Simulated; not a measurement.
# B₂O₃ seen along its three axes

B₂O₃ in the orthorhombic space group Cmc2₁, with a = 7.826 Å, b = 4.624 Å and c = 4.134 Å. Cell and atoms were relaxed with PBEsol.

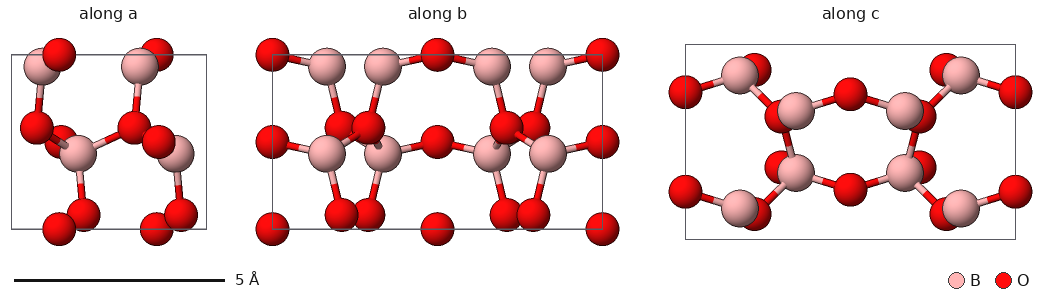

All three outlines are rectangles: b and c (4.62 by 4.13 Å) down a, a and c (7.83 by 4.13 Å) down b and a and b (7.83 by 4.62 Å) down c.

Atoms that lie behind one another merge in such a view: the 25 balls drawn show at 14 places down a, 25 places down b and 22 places down c.

The run (cell relaxation, PBEsol, B2O3, 10 atoms, k-mesh 7×7×7, cutoff 420 eV) took 18 s on 4 threads of Arm Neoverse V2, shared host.
